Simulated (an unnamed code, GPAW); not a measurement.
# WO2 (model structure) sheet: optical absorption

Wanted: the polarisability per area and the absorbance of a WO2 (model structure) sheet. The cell was made here by substitution or stacking, whether or not such a phase is known. The cell is first relaxed with the unnamed code.

Calculated with GPAW 26.7.0; DFT, PBE, plane-wave PAW (GPAW data sets), scalar-relativistic, RPA, optical limit.

**1. The structure**

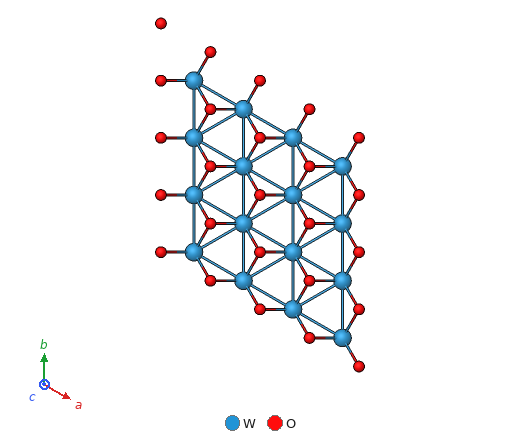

Start, viewed from above; tungsten blue, oxygen red. 4×4×1 cells are drawn. Bonds to atoms that aren't drawn are left out. Some periodic images of atoms are drawn too.

The cell holds 3 atoms: 1 W and 2 O. Its edges and angles: a = 2.583 Å, b = 2.583 Å, c = 28.861 Å, α = 90.0°, β = 90.0°, γ = 120.0°. All S replaced by O in a single layer of WS2. Vacuum lies along c. The height across the vacuum is the one that the program set for its solve, not the one typed.

**2. Relaxation**

The structure was built or cut out here, so it is relaxed before any spectrum is computed.

This step: DFT, PBE, plane-wave PAW, default files, scalar-relativistic, relaxation (unnamed code).

Input file input.yaml:

```yaml
crystal:
  lattice:
    - [2.5827560121, 2.9e-09, 0.0]
    - [-1.2913780085, 2.2367323168, 0.0]
    - [0.0, 0.0, 19.11892362]
  atoms:
    - { symbol: W, position: [0.6666666667, 0.3333333333, 0.5] }
    - { symbol: O, position: [0.0, 0.0, 0.56617403] }
    - { symbol: O, position: [0.0, 0.0, 0.43382597] }
  periodic: [true, true, false]
kpoints:
  mp_grid: { grid: [10, 10, 1] }
scf:
  occupations: { method: fermi_dirac, width: 0.05 }
hamiltonian:
  xc: pbe
output:
  forces: true
  stress: true
relax:
  f_tol: 0.02
  max_steps: 50
  cell: {}
```

The run is started by

```
> dft run input.yaml --threads 1 --pin off --max-ram 4096MiB --backend cpu --events-out ev --progress --plain --runs-dir out
```

Numbers of over 12 decimals in the logs are rounded to 6 here.

Log:

```text
Warning: crystal.periodic: the lattice vector that does not repeat stood 0.000° off the slab's normal, 19.119 Å along it as the deck builds it. The run solves the slab on a vector along the normal, 28.861 Å long, with every atom where it was (on the deck's vector they left 16.59 Å outside them, and the widest stretch free of ions among them is 1.27 Å). A fractional position that the run reports is one of the run's ce [...]
crystal.periodic: the lattice vector that does not repeat stood 0.000° off the slab's normal, 19.119 Å along it as the deck builds it. The run solves the slab on a vector along the normal, 28.861 Å long, with every atom where it was (on the deck's vector they left 16.59 Å outside them, and the widest stretch free of ions among them is 1.27 Å). A fractional position that the run reports is one of the run's cell, which [...]
Engine: dft, aarch64-unknown-linux-gnu
Pseudopotentials: kind: paw
Pseudopotential: W, paw, valence charge 14, recommended cutoff 420 eV (normal), W.paw
Pseudopotential: O, paw, valence charge 6, recommended cutoff 420 eV (normal), O.paw
Functional definition: PBE
  parameter kappa = 0.804
  parameter beta = 0.066725
  exchange = pbe_x(kappa = kappa, mu = beta*pi^2/3)
  correlation = pbe_c(beta = beta)
Crystal: 3 atoms, lattice volume = 166.726 Å³
Basis set: ecut = 420 eV, 3343 PW (Γ), exchange–correlation on 36×36×400 points (8 copies of the dense FFT grid, shifted against one another)
Bands: 17, of which v1, the nominal top of the filled ones, is band 13 counted from 1 (12 counted from 0)
Symmetry: 12 space group operations
Space group: P-6m2 (ITA 187), of the structure as read, at distance tolerance 5.5e-5 Å
k-points: 14 of 100 (time reversal used)
Non-local potential: W, projectors of the file, l = 0: 3, l = 1: 2, l = 2: 2, l = 3: 1
Non-local potential: O, projectors of the file, l = 0: 2, l = 1: 2, l = 2: 1
PAW form: soft (Blöchl's): semilocal exchange-correlation on the pseudo side does not see the compensation charge
PAW one-centre angular grid: W, 590 points (default); XC on 64 Gauss nodes
PAW one-centre angular grid: O, 110 points (default); XC on 64 Gauss nodes
Initial density: superposition of atomic densities (neutral atoms: chi_scale 0, normalization atom), corrected by the library's trained network
Initial wavefunctions: pseudopotential atomic-orbital guess
Functional: x = pbe(κ = 0.804, μ = 0.219515), c = pbe(β = 0.066725)
SCF iter   1: F=—  HF=-11518.972617 eV  |F-HF|=—  |Δ(HF+E_count)|=         —  Δρ=7.27e-3  dr2=9.51e-2  ethr=1.77e-3  ⟨swp⟩=15.3  Hψ=2490  notcnv=0
preconditioner: auto → Resta (q_TF=auto, 2.002 Å⁻¹)  ε∞=1.8  [insulator: Δε(μ)=2.829 eV  Ē_g=13.262 eV  σ=0.050 eV  W_gap=1.00  n_scr=18 (ndim 8)  ℏωp=12.2 eV  f_vac=0.808  D(μ)=0.00/eV (n_scr^D=0)  ε∞_Penn≈1.8  vacuum switching on, ρ_ref=1.3e-2 e/Å³]
SCF iter   2: F=—  HF=-11518.968979 eV  |F-HF|=—  |Δ(HF+E_count)|=   3.64e-3  Δρ=5.35e-3  dr2=4.84e-2  ethr=3.66e-4  ⟨swp⟩=4.9  Hψ=737  notcnv=0
SCF iter   3: F=—  HF=-11518.960121 eV  |F-HF|=—  |Δ(HF+E_count)|=   8.86e-3  Δρ=1.83e-3  dr2=3.52e-3  ethr=1.86e-4  ⟨swp⟩=3.3  Hψ=486  notcnv=0
SCF iter   4: F=—  HF=-11518.961244 eV  |F-HF|=—  |Δ(HF+E_count)|=   1.12e-3  Δρ=3.97e-4  dr2=2.27e-4  ethr=1.36e-5  ⟨swp⟩=3.8  Hψ=599  notcnv=0
SCF iter   5: F=—  HF=-11518.961220 eV  |F-HF|=—  |Δ(HF+E_count)|=   2.45e-5  Δρ=8.93e-5  dr2=1.23e-5  ethr=8.72e-7  ⟨swp⟩=3.6  Hψ=560  notcnv=0
SCF iter   6: F=—  HF=-11518.961233 eV  |F-HF|=—  |Δ(HF+E_count)|=   1.32e-5  Δρ=2.69e-5  dr2=1.24e-6  ethr=4.72e-8  ⟨swp⟩=3.6  Hψ=521  notcnv=0
SCF iter   7: F=-11518.961233 eV  HF=-11518.961233 eV  |F-HF|=2.13e-8  |Δ(HF+E_count)|=   1.50e-7  Δρ=8.21e-6  dr2=5.73e-8  ethr=3.85e-10  ⟨swp⟩=8.2  Hψ=1804  notcnv=0
SCF 1 converged in 7 iterations: F = -11518.961233 eV  dr2 = 5.73e-8
  greatest PAW one-centre occupation: 0.999 electrons in one spin orbital (limit 2), on the W atom at site 0 (counted from 0), in its partial waves of l = 0
relax step   1: F+E_penalty+E_count = -11518.96123306 eV  Δ(F+E_penalty+E_count) = +0.000e0 eV  max|allowed force component| = 1.841e0 eV/Å  Δτ_max = 0.0000 Å  P = +51.215 N/m  Ω = 166.726 Å³  fix = [c, alpha, beta]  reactions: c +0.000 N/m  (7 SCF iters, dr2 threshold 1.00e-7 eV, accepted)
Crystal: 3 atoms, lattice volume = 183.462 Å³
Basis set: ecut = 420 eV, 3619 PW (Γ), exchange–correlation on 36×36×400 points (8 copies of the dense FFT grid, shifted against one another)
Initial density: handed on by an earlier stage of this run
Initial wavefunctions: those handed on with the density
iter 1 solved again at ethr=2.59e-4 eV; its pass at ethr=3.10e-3 eV (dr2=6.73e-2 eV) is discarded
SCF iter   1: F=—  HF=-11520.178476 eV  |F-HF|=—  |Δ(HF+E_count)|=         —  Δρ=6.00e-3  dr2=6.80e-2  ethr=2.59e-4  ⟨swp⟩=3.1  Hψ=2505  notcnv=0
preconditioner: auto → Resta (q_TF=auto, 1.970 Å⁻¹)  ε∞=1.9  [insulator: Δε(μ)=2.394 eV  Ē_g=12.529 eV  σ=0.050 eV  W_gap=1.00  n_scr=18 (ndim 8)  ℏωp=11.6 eV  f_vac=0.813  D(μ)=0.00/eV (n_scr^D=0)  ε∞_Penn≈1.9  vacuum switching on, ρ_ref=1.1e-2 e/Å³]
SCF iter   2: F=—  HF=-11520.157961 eV  |F-HF|=—  |Δ(HF+E_count)|=   2.05e-2  Δρ=1.81e-3  dr2=8.02e-3  ethr=2.59e-4  ⟨swp⟩=3.1  Hψ=511  notcnv=0
SCF iter   3: F=—  HF=-11520.158029 eV  |F-HF|=—  |Δ(HF+E_count)|=   6.79e-5  Δρ=1.66e-3  dr2=5.77e-3  ethr=3.09e-5  ⟨swp⟩=3.5  Hψ=653  notcnv=0
SCF iter   4: F=—  HF=-11520.156998 eV  |F-HF|=—  |Δ(HF+E_count)|=   1.03e-3  Δρ=5.82e-4  dr2=2.71e-4  ethr=2.22e-5  ⟨swp⟩=3.1  Hψ=441  notcnv=0
SCF iter   5: F=—  HF=-11520.157072 eV  |F-HF|=—  |Δ(HF+E_count)|=   7.36e-5  Δρ=9.30e-5  dr2=9.71e-6  ethr=1.04e-6  ⟨swp⟩=3.5  Hψ=555  notcnv=0
SCF iter   6: F=—  HF=-11520.157070 eV  |F-HF|=—  |Δ(HF+E_count)|=   2.36e-6  Δρ=4.40e-5  dr2=1.85e-6  ethr=3.74e-8  ⟨swp⟩=3.8  Hψ=557  notcnv=0
SCF iter   7: F=-11520.157069 eV  HF=-11520.157069 eV  |F-HF|=7.44e-8  |Δ(HF+E_count)|=   4.52e-7  Δρ=8.59e-6  dr2=9.49e-8  ethr=1.15e-9  ⟨swp⟩=7.1  Hψ=1607  notcnv=0
SCF 2 converged in 7 iterations: F = -11520.157069 eV  dr2 = 9.49e-8
  greatest PAW one-centre occupation: 1.000 electrons in one spin orbital (limit 2), on the W atom at site 0 (counted from 0), in its partial waves of l = 0
relax step   2: F+E_penalty+E_count = -11520.15706908 eV  Δ(F+E_penalty+E_count) = -1.196e0 eV  max|allowed force component| = 5.286e-1 eV/Å  Δτ_max = 0.0093 Å  P = +19.124 N/m  Ω = 183.462 Å³  energy of the carried Pulay correction = -1.513e-2 eV  fix = [c, alpha, beta]  reactions: c +0.000 N/m  (7 SCF iters, dr2 threshold 3.00e-7 eV, accepted)
Crystal: 3 atoms, lattice volume = 195.141 Å³
Basis set: ecut = 420 eV, 3841 PW (Γ), exchange–correlation on 36×36×400 points (8 copies of the dense FFT grid, shifted against one another)
iter 1 solved again at ethr=6.41e-5 eV; its pass at ethr=3.10e-3 eV (dr2=1.67e-2 eV) is discarded
SCF iter   1: F=—  HF=-11520.423777 eV  |F-HF|=—  |Δ(HF+E_count)|=         —  Δρ=3.19e-3  dr2=1.77e-2  ethr=6.41e-5  ⟨swp⟩=3.6  Hψ=2487  notcnv=0
preconditioner: auto → none  [insulator: Δε(μ)=1.917 eV  Ē_g=12.003 eV  σ=0.050 eV  W_gap=1.00  n_scr=16 (ndim 8)  ℏωp=11.3 eV  f_vac=0.813  D(μ)=0.00/eV (n_scr^D=0)  ε∞_Penn≈1.9]
SCF iter   2: F=—  HF=-11520.419297 eV  |F-HF|=—  |Δ(HF+E_count)|=   4.48e-3  Δρ=1.36e-3  dr2=2.14e-3  ethr=6.41e-5  ⟨swp⟩=3.0  Hψ=508  notcnv=0
SCF iter   3: F=—  HF=-11520.419639 eV  |F-HF|=—  |Δ(HF+E_count)|=   3.42e-4  Δρ=9.94e-4  dr2=2.24e-3  ethr=8.24e-6  ⟨swp⟩=3.7  Hψ=604  notcnv=0
SCF iter   4: F=—  HF=-11520.419299 eV  |F-HF|=—  |Δ(HF+E_count)|=   3.40e-4  Δρ=4.17e-4  dr2=1.30e-4  ethr=8.24e-6  ⟨swp⟩=2.9  Hψ=381  notcnv=0
SCF iter   5: F=—  HF=-11520.419341 eV  |F-HF|=—  |Δ(HF+E_count)|=   4.22e-5  Δρ=8.76e-5  dr2=5.83e-6  ethr=4.99e-7  ⟨swp⟩=3.5  Hψ=521  notcnv=0
SCF iter   6: F=-11520.419343 eV  HF=-11520.419343 eV  |F-HF|=4.15e-8  |Δ(HF+E_count)|=   2.63e-6  Δρ=1.45e-5  dr2=1.72e-7  ethr=1.15e-9  ⟨swp⟩=7.5  Hψ=1657  notcnv=0
SCF 3 converged in 6 iterations: F = -11520.419343 eV  dr2 = 1.72e-7
relax step   3: F+E_penalty+E_count = -11520.41934340 eV  Δ(F+E_penalty+E_count) = -2.623e-1 eV  max|allowed force component| = 1.704e-1 eV/Å  Δτ_max = 0.0151 Å  P = +3.899 N/m  Ω = 195.141 Å³  energy of the carried Pulay correction = -2.486e-2 eV  fix = [c, alpha, beta]  reactions: c +0.000 N/m  (6 SCF iters, dr2 threshold 3.00e-7 eV, accepted)
[...]
relax step   4: F+E_penalty+E_count = -11520.43066809 eV  Δ(F+E_penalty+E_count) = -1.132e-2 eV  max|allowed force component| = 4.168e-2 eV/Å  Δτ_max = 0.0018 Å  P = +0.432 N/m  Ω = 198.190 Å³  energy of the carried Pulay correction = -2.730e-2 eV  fix = [c, alpha, beta]  reactions: c +0.000 N/m  (6 SCF iters, dr2 threshold 3.00e-7 eV, accepted)
[...]
relax step   5: F+E_penalty+E_count = -11520.43058685 eV  Δ(F+E_penalty+E_count) = +8.124e-5 eV  max|allowed force component| = 5.904e-3 eV/Å  Δτ_max = 0.0005 Å  P = +0.014 N/m  Ω = 198.535 Å³  energy of the carried Pulay correction = -2.758e-2 eV  fix = [c, alpha, beta]  reactions: c +0.000 N/m  (5 SCF iters, dr2 threshold 2.98e-7 eV, accepted)
[...]
relax step   6: F+E_penalty+E_count = -11520.51558188 eV  Δ(F+E_penalty+E_count) = -8.500e-2 eV  max|allowed force component| = 1.992e-2 eV/Å  Δτ_max = 0.0000 Å  P = +2.041 N/m  Ω = 198.535 Å³  fix = [c, alpha, beta]  reactions: c +0.000 N/m  stress off target by 2.04e0 N/m on what of the cell is left free  SCF on the basis re-selected at this cell (its energy is not comparable with the rows above)  (9 SCF iters)
[...]
relax step   7: F+E_penalty+E_count = -11520.51873411 eV  Δ(F+E_penalty+E_count) = -3.152e-3 eV  max|allowed force component| = 1.638e-3 eV/Å  Δτ_max = 0.0030 Å  P = +0.237 N/m  Ω = 200.491 Å³  energy of the carried Pulay correction = -1.579e-3 eV  fix = [c, alpha, beta]  reactions: c +0.000 N/m  (5 SCF iters, dr2 threshold 3.00e-7 eV, accepted)
[...]
relax step   8: F+E_penalty+E_count = -11520.51857897 eV  Δ(F+E_penalty+E_count) = +1.551e-4 eV  max|allowed force component| = 3.090e-3 eV/Å  Δτ_max = 0.0007 Å  P = +0.010 N/m  Ω = 200.759 Å³  energy of the carried Pulay correction = -1.805e-3 eV  fix = [c, alpha, beta]  reactions: c +0.000 N/m  (5 SCF iters, dr2 threshold 8.91e-8 eV, accepted)
iter 1 solved again at ethr=1.30e-7 eV; its pass at ethr=3.10e-3 eV (dr2=3.37e-5 eV) is discarded
SCF iter   1: F=—  HF=-11520.519945 eV  |F-HF|=—  |Δ(HF+E_count)|=         —  Δρ=6.42e-5  dr2=7.48e-7  ethr=1.30e-7  ⟨swp⟩=7.6  Hψ=3658  notcnv=0
SCF iter   2: F=—  HF=-11520.520207 eV  |F-HF|=—  |Δ(HF+E_count)|=   2.62e-4  Δρ=3.25e-5  dr2=5.52e-7  ethr=2.88e-9  ⟨swp⟩=4.3  Hψ=625  notcnv=0
SCF iter   3: F=—  HF=-11520.520311 eV  |F-HF|=—  |Δ(HF+E_count)|=   1.04e-4  Δρ=2.11e-5  dr2=4.33e-7  ethr=2.12e-9  ⟨swp⟩=3.1  Hψ=447  notcnv=0
SCF iter   4: F=—  HF=-11520.520384 eV  |F-HF|=—  |Δ(HF+E_count)|=   7.26e-5  Δρ=3.22e-6  dr2=2.97e-9  ethr=1.66e-9  ⟨swp⟩=3.3  Hψ=436  notcnv=0
SCF iter   5: F=—  HF=-11520.520391 eV  |F-HF|=—  |Δ(HF+E_count)|=   7.10e-6  Δρ=7.04e-7  dr2=4.61e-10  ethr=1.14e-11  ⟨swp⟩=4.6  Hψ=645  notcnv=0
SCF iter   6: F=—  HF=-11520.520391 eV  |F-HF|=—  |Δ(HF+E_count)|=   6.08e-8  Δρ=2.17e-7  dr2=2.43e-11  ethr=1.77e-12  ⟨swp⟩=3.8  Hψ=524  notcnv=0
SCF iter   7: F=-11520.520391 eV  HF=-11520.520391 eV  |F-HF|=4.95e-10  |Δ(HF+E_count)|=   8.41e-8  Δρ=1.57e-8  dr2=4.72e-13  ethr=1.00e-12  ⟨swp⟩=11.9  Hψ=1778  notcnv=0
SCF 9 converged in 7 iterations: F = -11520.520391 eV  dr2 = 4.72e-13
relax step   9: F+E_penalty+E_count = -11520.52039092 eV  Δ(F+E_penalty+E_count) = -1.812e-3 eV  max|allowed force component| = 3.460e-3 eV/Å  Δτ_max = 0.0000 Å  P = +0.025 N/m  Ω = 200.759 Å³  fix = [c, alpha, beta]  reactions: c +0.000 N/m  stress off target by 2.53e-2 N/m on what of the cell is left free  SCF on the basis re-selected at this cell (its energy is not comparable with the rows above)  (7 SCF iters)
basis re-selected at this cell: Δ(F+E_penalty+E_count) = -1.812e-3 eV, ΔP = +0.015 N/m vs the last step (what re-selecting the basis moved, of the pressure what is left beyond the Pulay correction that the steps carried, after the strain that the cell walked since its last selection, with what the two solves' SCF thresholds leave and, on support functions, any second-order correction that the steps lacked; it is no m [...]
SCF converged after 7 iterations
Free energy (F): -11520.520391 eV
Harris-Foulkes:  -11520.520391 eV  (|F-HF|=4.95e-10)
Internal energy: -11520.520391 eV  (E = F + TS)
E sigma→0 (E₀):  -11520.520391 eV
Entropy (-TS):   -0.000000 eV (-0.000 meV/atom)
Fermi energy:    -5.575036 eV
--- Per-component energies (eV) ---
  E_band       = -703.300755
  E_kinetic    = 800.103977
  E_local      = -55064.413265  (includes V_loc(G=0)·N_el)
  E_nonlocal   = 94.453199
  E_hartree    = 27044.162298
  E_xc         = -414.204895
  E_vxc        = -426.648492  (∫ρ·V_xc dr)
  E_paw        = -8877.489608  (= ΣΔE_a)
  E_vpaw       = -195.125439  (= ΣTr[D̂ρ^β])
  E_aug_tail   = 0.004753  (compensation charges beyond the density's cutoff)
  E_ewald      = 24896.863149
  E_smearing   = -0.000000  (= −TS)
  E_closure    = -0.000000  (closes the sum)
  Σ components = -11520.520391   (vs F -11520.520391, Δ=0.00e0)
--- Forces (eV/Å), atoms counted from 1 ---
  atom   1  W     -0.00000000     0.00000000     0.00000000
  atom   2  O     -0.00000000    -0.00000000     0.00345984
  atom   3  O     -0.00000000    -0.00000000    -0.00345984
  max |Σ_I F_I| component: 2.22e-16 eV/Å
--- 2D stress c σ (N/m, compression-positive) ---
        0.025312       0.000000       0.000000
        0.000000       0.025312       0.000000
        0.000000       0.000000       0.000000
  P = ½ c Tr σ = 0.0253 N/m
--- Relaxed structure (7 steps of the walk, 7 accepted, 2 SCFs on fresh bases) ---
  F+E_penalty+E_count = -11520.52039092 eV   max|allowed force component| = 3.460e-3 eV/Å   (the final SCF, on the basis selected at the relaxed cell)
  cell:  # Å, volume = 200.7586 Å³
    - [2.834121, 3.1432939905797134e-9, 0.0]
    - [-1.417060, 2.454420, 0.0]
    - [0.0, 0.0, 28.860705]
  atoms:
    - { symbol: W, position: [0.666667, 0.333333, 0.331228] }
    - { symbol: O, position: [-2.4671622770704494e-17, 0, 0.374046] }
    - { symbol: O, position: [-2.4671622770704494e-17, 0, 0.288409] }
```

The job ended after 33 s (1 thread of Arm Neoverse V2, shared host; peak memory 0.37 GiB).

With the open boundary the program solves in a cell lengthened to 28.9 Å along the normal; volumes below are of that cell.

Relaxation path:

```tsv
step	energy less that of the first step (eV)	largest force component (eV/Å)	volume (Å³)
1	0.0000	1.8409	166.73
2	-1.1958	0.5286	183.46
3	-1.4581	0.1704	195.14
4	-1.4694	0.0417	198.19
5	-1.4694	0.0059	198.54
6*	-1.5543	0.0199	198.54
7	-1.5575	0.0016	200.49
8	-1.5573	0.0031	200.76
9*	-1.5592	0.0035	200.76
```

Relaxation steps marked * repeat the geometry before them on a plane-wave basis chosen anew for their cell, so energy and pressure can jump there.

Forces are held to the 12 operations that the run works with; a distortion that breaks them can't arise in this run.

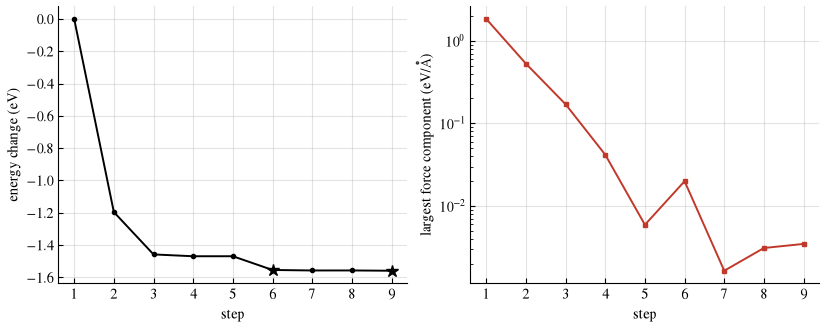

Energy and largest force along the relaxation. Stars mark steps on a basis chosen anew.

```tsv
cell as run	before	after	change
a (Å)	2.583	2.834	+9.7 %
b (Å)	2.583	2.834	+9.7 %
```

The atoms that moved most (Å, along periodic axes as changes of fractional coordinates times the final cell, across vacuum about the mean position):

```tsv
atom	dx	dy	dz	length
O2	0.000	0.000	-0.029	0.029
O3	0.000	0.000	0.029	0.029
```

The relaxed structure:

```xyz
3
Lattice="2.8341 0.0000 0.0000 -1.4171 2.4544 0.0000 0.0000 0.0000 28.8607" Properties=species:S:1:pos:R:3
W     1.4171    0.8181    9.5595
O     0.0000    0.0000   10.7952
O     0.0000    0.0000    8.3237
```

The relaxation ends with a largest force component of 0.0035 eV/Å.

[end of part 1 of 2]

[Machine, clock and banner lines and Python warnings are left out of the logs.]

[Logs are printed without paths, hosts, clocks, repeated set-up lines and the standing remarks that a program may print on its own settings, such as how far it seeks lower states.]

[Hosts, paths, dates, database ids (printed as entryN), source tags and the programs' standing remarks are cut or masked in the printed files.]
